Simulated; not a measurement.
# Bands of CsPbCl₃ along high-symmetry lines

CsPbCl₃ (space group Pm3̄m, No. 221); a = 5.605 Å. These bands were computed with PBE and spin–orbit coupling (a plane-wave cutoff of 420 eV and 6 × 6 × 6 k-points). Zero is the top of the valence band.

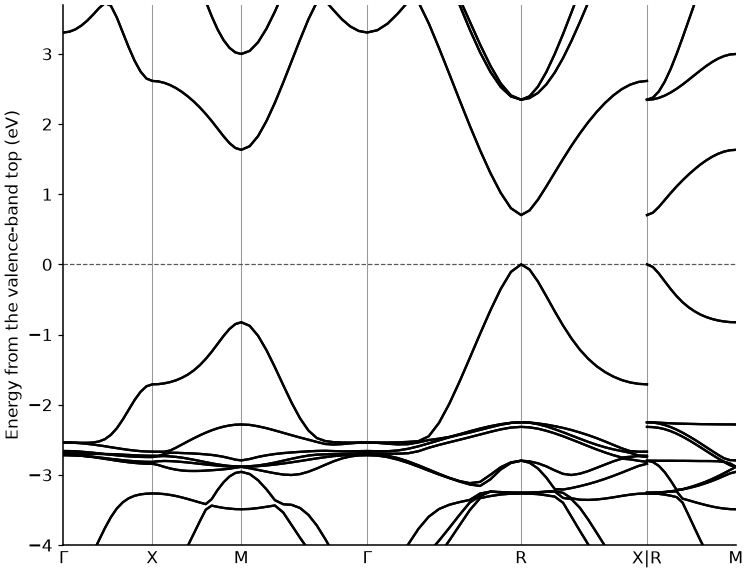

**Where on the path is the highest filled state?** At R.

**Where does the lowest empty state lie?** At R.

**Is the gap on this path direct, and how large is it?** Direct, 0.70 eV.

Gaps from PBE tend to fall short of measured ones, often by a third or more.

Cost of the run (SCF, bands and DOS, PBE, spin-orbit, CsPbCl3, 5 atoms, k-mesh 6×6×6, cutoff 420 eV, dense mesh 8×8×8): 4.2 min of wall time on 2 threads of Arm Neoverse V2, shared host.
